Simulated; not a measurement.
# B₂FH₂I: functionals against CCSD(T) at one geometry

The atoms stand at a structure displaced at random from a GFN2-xTB minimum. How far do the functionals agree with CCSD(T) there?

The runs use an electronic-structure code, Gaussian basis; single points in def2-TZVPP.

Cores are frozen in the correlated methods. Filled d shells of the heavier atoms are correlated. Core potentials replace the inner electrons past krypton, and spin-orbit coupling is left out.

### Step 1. Starting geometry

SMILES `FBBI`, 6 atoms, charge 0, spin multiplicity 1.

Atoms are counted from 1 here; the program's logs count them from 0.

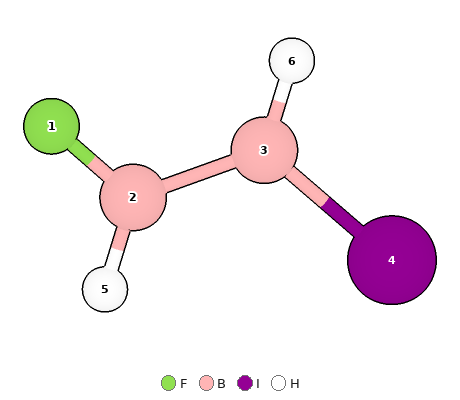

Start geometry, drawn with fluorine green, boron pink, iodine purple, hydrogen white; atoms are numbered from 1 in the order of the file.

Geometry (Å):

```xyz
6
B2FH2I
F    -1.3794    1.2890   -1.0235
B    -0.2668    0.9117   -0.2118
B     0.0560   -0.8408    0.0581
I     1.7816   -1.4397    1.3218
H     0.4093    1.8659    0.2448
H    -0.5880   -1.7735   -0.4193
```

### Step 2. CCSD(T)/def2-TZVPP

run/in.yaml reads:

```yaml
crystal:
  periodic: [false, false, false]
  atoms:
    - {symbol: F, position_ang: [-1.379400, 1.289000, -1.023500]}
    - {symbol: B, position_ang: [-0.266800, 0.911700, -0.211800]}
    - {symbol: B, position_ang: [0.056000, -0.840800, 0.058100]}
    - {symbol: I, position_ang: [1.781600, -1.439700, 1.321800]}
    - {symbol: H, position_ang: [0.409300, 1.865900, 0.244800]}
    - {symbol: H, position_ang: [-0.588000, -1.773500, -0.419300]}
basis:
  gaussian: {orbitals: def2-TZVPP}
correlation: {method: ccsd_t}
output: {forces: true}
```

The command line of these runs was not kept.

The program printed (excerpt; [...] marks lines left out):

```text
Functional definition: HF
  name "HF"
  cite "Fock, Z. Phys. 61, 126 (1930) doi:10.1007/BF01340294"
  parent pbe
[...]
1228 factors; integrals over basis functions are off by at most 9.4e-4 eV
[...]
mean field -12156.00426862 eV, -446.7249172363 hartree, gradient 4.4e-6 eV, S^2 0.000000; 0 other end points of the search recorded, 0 dependent functions left out
7 core orbitals not correlated: weight in the atoms' cores, before any rotation towards them, 1.000 or more for the frozen orbitals, at most 0.000 for the correlated occupied ones
reference -12156.00426862 eV, -446.7249172363 hartree; 16, 16 occupied and 148, 148 virtual orbitals, 1228 factors
second order -25.44351073 eV of doubles, -0.00000000 eV of singles
cycle   1  -24.51456727 eV  change    9.3e-1 eV  update   1.2e-1
[...]
cycle  13  -25.24157629 eV  change   -1.4e-6 eV  update   2.5e-6
perturbative correction -0.73683771 eV, -0.0270782862 hartree
[...]
working
working
working
Total energy: -12181.98268262 eV, -447.6796063417 hartree
Atom 0 at    -1.379400     1.289000    -1.023500 Å, force     2.564305    -0.968467     1.882228 eV/Å
Atom 1 at    -0.266800     0.911700    -0.211800 Å, force    -1.442741     0.780992    -1.075663 eV/Å
Atom 2 at     0.056000    -0.840800     0.058100 Å, force     0.262631     0.016329     0.114879 eV/Å
Atom 3 at     1.781600    -1.439700     1.321800 Å, force    -1.176771     0.473767    -0.848630 eV/Å
Atom 4 at     0.409300     1.865900     0.244800 Å, force    -0.734652    -0.995546    -0.489392 eV/Å
Atom 5 at    -0.588000    -1.773500    -0.419300 Å, force     0.527227     0.692925     0.416578 eV/Å
Dipole moment:     0.104391    -0.070369     0.079516 e Å
```

It took 4.3 min on 4 threads, shared host; peak memory 3.3 GiB.

### Step 3. PBE0-D4/def2-TZVPP

run/in.yaml: that of step 2 with these lines changed.

```diff
@@ -11,3 +11,3 @@
   gaussian: {orbitals: def2-TZVPP}
-correlation: {method: ccsd_t}
-output: {forces: true}
+hamiltonian: {xc: pbe0, dispersion: d4}
+output: {forces: true, orbitals: {seedname: orbitals}}
```

The log in run was not kept; the run's report gives a total energy of -12201.067775 eV.

It took 2 s on 4 threads, shared host; peak memory 0.33 GiB.

### Step 4. wB97M-V/def2-TZVPP

run/in.yaml: that of step 3 with these lines changed.

```diff
@@ -11,3 +11,3 @@
   gaussian: {orbitals: def2-TZVPP}
-hamiltonian: {xc: pbe0, dispersion: d4}
-output: {forces: true, orbitals: {seedname: orbitals}}
+hamiltonian: {xc: {name: wB97M-V}}
+output: {forces: true}
```

The log in run was not kept; the run's report gives a total energy of -12203.331932 eV.

Run time: 6 s. Hardware: 4 threads, shared host; peak memory 0.44 GiB.

### Step 5. r2SCAN-D4/def2-TZVPP

run/in.yaml: that of step 4 with these lines changed.

```diff
@@ -11,3 +11,3 @@
   gaussian: {orbitals: def2-TZVPP}
-hamiltonian: {xc: {name: wB97M-V}}
+hamiltonian: {xc: r2scan, dispersion: d4}
 output: {forces: true}
```

The log in run was not kept; the run's report gives a total energy of -12206.317501 eV.

Wall time 2.7 s (4 threads, shared host); peak memory 0.2 GiB.

### Step 6. PBE-D4/def2-TZVPP

run/in.yaml: that of step 5 with these lines changed.

```diff
@@ -11,3 +11,3 @@
   gaussian: {orbitals: def2-TZVPP}
-hamiltonian: {xc: r2scan, dispersion: d4}
+hamiltonian: {xc: pbe, dispersion: d4}
 output: {forces: true}
```

The program printed (excerpt; [...] marks lines left out):

```text
Functional definition: PBE
  name "PBE"
  cite "Perdew, Burke & Ernzerhof, Phys. Rev. Lett. 77, 3865 (1996) doi:10.1103/PhysRevLett.77.3865"
[... 1 set-up line as earlier in the session ...]
[...]
979 factors; their error is unknown
[...]
mean field -12200.00835271 eV, -448.3420374994 hartree, gradient 1.5e-5 eV, S^2 0.000000; 0 other end points of the search recorded, 0 dependent functions left out
[...]
reference -12200.00839229 eV, -448.3420389540 hartree; 23, 23 occupied and 148, 148 virtual orbitals, 979 factors
Total energy: -12200.11709921 eV, -448.3460338597 hartree
Atom 0 at    -1.379400     1.289000    -1.023500 Å, force     2.234665    -0.860806     1.640833 eV/Å
Atom 1 at    -0.266800     0.911700    -0.211800 Å, force    -1.198787     0.443286    -0.887314 eV/Å
Atom 2 at     0.056000    -0.840800     0.058100 Å, force     0.148930     0.284586     0.038506 eV/Å
Atom 3 at     1.781600    -1.439700     1.321800 Å, force    -1.018639     0.416848    -0.734488 eV/Å
Atom 4 at     0.409300     1.865900     0.244800 Å, force    -0.602336    -0.765300    -0.403280 eV/Å
Atom 5 at    -0.588000    -1.773500    -0.419300 Å, force     0.436166     0.481386     0.345744 eV/Å
Dipole moment:     0.126997    -0.092047     0.095969 e Å
```

Wall time 1.4 s (4 threads, shared host); peak memory 0.17 GiB.

### Step 7. HSE06-D4/def2-TZVPP

run/in.yaml: that of step 6 with these lines changed.

```diff
@@ -11,3 +11,3 @@
   gaussian: {orbitals: def2-TZVPP}
-hamiltonian: {xc: pbe, dispersion: d4}
+hamiltonian: {xc: hse06, dispersion: d4}
 output: {forces: true}
```

The log in run was not kept; the run's report gives a total energy of -12200.809753 eV.

Wall time 2.1 s (4 threads, shared host); peak memory 0.36 GiB.

### Step 8. BLYP-D4/def2-TZVPP

run/in.yaml: that of step 7 with these lines changed.

```diff
@@ -11,3 +11,3 @@
   gaussian: {orbitals: def2-TZVPP}
-hamiltonian: {xc: hse06, dispersion: d4}
+hamiltonian: {xc: {name: BLYP}, dispersion: d4}
 output: {forces: true}
```

The program printed (excerpt; [...] marks lines left out):

```text
Functional definition: BLYP
  name "BLYP"
  cite "Becke, Phys. Rev. A 38, 3098 (1988) doi:10.1103/PhysRevA.38.3098"
  cite "Lee, Yang & Parr, Phys. Rev. B 37, 785 (1988) doi:10.1103/PhysRevB.37.785"
[...]
979 factors; their error is unknown
[...]
mean field -12202.99432676 eV, -448.4517700220 hartree, gradient 1.2e-5 eV, S^2 0.000000; 0 other end points of the search recorded, 0 dependent functions left out
[...]
reference -12202.99465085 eV, -448.4517819319 hartree; 23, 23 occupied and 148, 148 virtual orbitals, 979 factors
Total energy: -12203.23077073 eV, -448.4604591775 hartree
Atom 0 at    -1.379400     1.289000    -1.023500 Å, force     2.099631    -0.803369     1.542277 eV/Å
Atom 1 at    -0.266800     0.911700    -0.211800 Å, force    -1.039538     0.468560    -0.774560 eV/Å
Atom 2 at     0.056000    -0.840800     0.058100 Å, force    -0.092069     0.244834    -0.140421 eV/Å
Atom 3 at     1.781600    -1.439700     1.321800 Å, force    -0.811763     0.333606    -0.582315 eV/Å
Atom 4 at     0.409300     1.865900     0.244800 Å, force    -0.658029    -0.849681    -0.440170 eV/Å
Atom 5 at    -0.588000    -1.773500    -0.419300 Å, force     0.501768     0.606051     0.395189 eV/Å
Dipole moment:     0.126661    -0.093001     0.095957 e Å
```

Wall time 1.4 s (4 threads, shared host); peak memory 0.17 GiB.

### Step 9. The levels compared

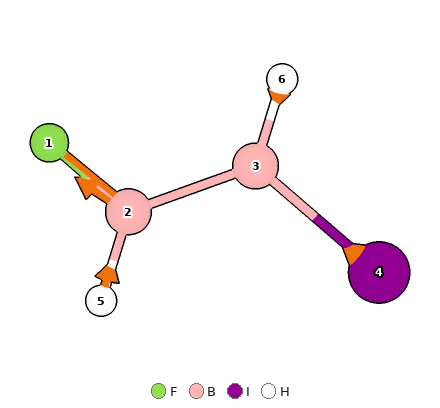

Forces at CCSD(T); the longest arrow is 3.33 eV/Å.

```csv
method,RMS force component (eV/Å),RMS error against CCSD(T) (eV/Å),angle to CCSD(T) forces (°),dipole (D)
CCSD(T),1.055,reference,reference,0.72
PBE0-D4,1.086,0.062,2.9,0.72
wB97M-V,1.068,0.045,2.3,0.52
r2SCAN-D4,1.017,0.081,3.9,0.73
PBE-D4,0.893,0.191,6.0,0.88
HSE06-D4,1.086,0.065,3.0,0.73
BLYP-D4,0.838,0.260,8.8,0.88
```

Energy less the free neutral atoms in their ground states at the same level (atoms from separate runs):

Differences are taken before rounding.

```csv
method,rung,energy less atoms (eV),from CCSD(T) (eV)
PBE-D4,GGA,-21.552,-1.214
BLYP-D4,GGA,-21.032,-0.694
r2SCAN-D4,meta-GGA,-21.166,-0.827
PBE0-D4,hybrid,-21.036,-0.697
HSE06-D4,screened hybrid,-21.055,-0.716
wB97M-V,range-separated hybrid,-20.858,-0.520
Hartree-Fock,wavefunction,-16.062,+4.277
MP2,wavefunction,-21.046,-0.707
CCSD,wavefunction,-19.961,+0.377
CCSD(T),wavefunction,-20.338,0
```

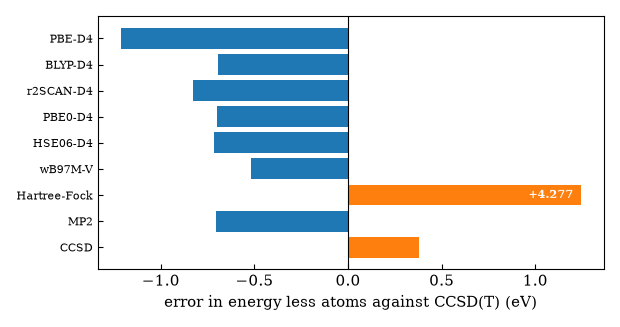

Deviations from CCSD(T), method by method. Bars with a number in them are cut short.

Cost and force error (times from a shared host):

```csv
method,time,RMS force error (eV/Å)
CCSD(T),4.3 min,0
PBE0-D4,2 s,0.062
wB97M-V,6 s,0.045
r2SCAN-D4,2.7 s,0.081
PBE-D4,1.4 s,0.191
HSE06-D4,2.1 s,0.065
BLYP-D4,1.4 s,0.260
```

### Step 10. What came out

| quantity | value |
| --- | --- |
| energy less free atoms, CCSD(T)/def2-TZVPP | -20.338 eV |
| RMS force component | 0.838 to 1.086 eV/Å over the methods |
| RMS force error | PBE0-D4 0.062, wB97M-V 0.045, r2SCAN-D4 0.081, PBE-D4 0.191, HSE06-D4 0.065, BLYP-D4 0.260 eV/Å |
| HOMO and LUMO, PBE0-D4 | -7.67 and -3.58 eV |
| T1 diagnostic | 0.015 |

What this shows: Against CCSD(T) the functionals' energies less atoms differ by -1.214 to -0.520 eV, PBE-D4 by -1.214 eV. A larger basis would deepen the CCSD(T) value, while the functionals are nearly converged already, so the order here is not reliable. The forces of wB97M-V come nearest to CCSD(T), those of BLYP-D4 are farthest. Frozen-core CCSD(T) forces in triple zeta carry basis errors of their own, and this is one geometry, so small gaps rank nothing.
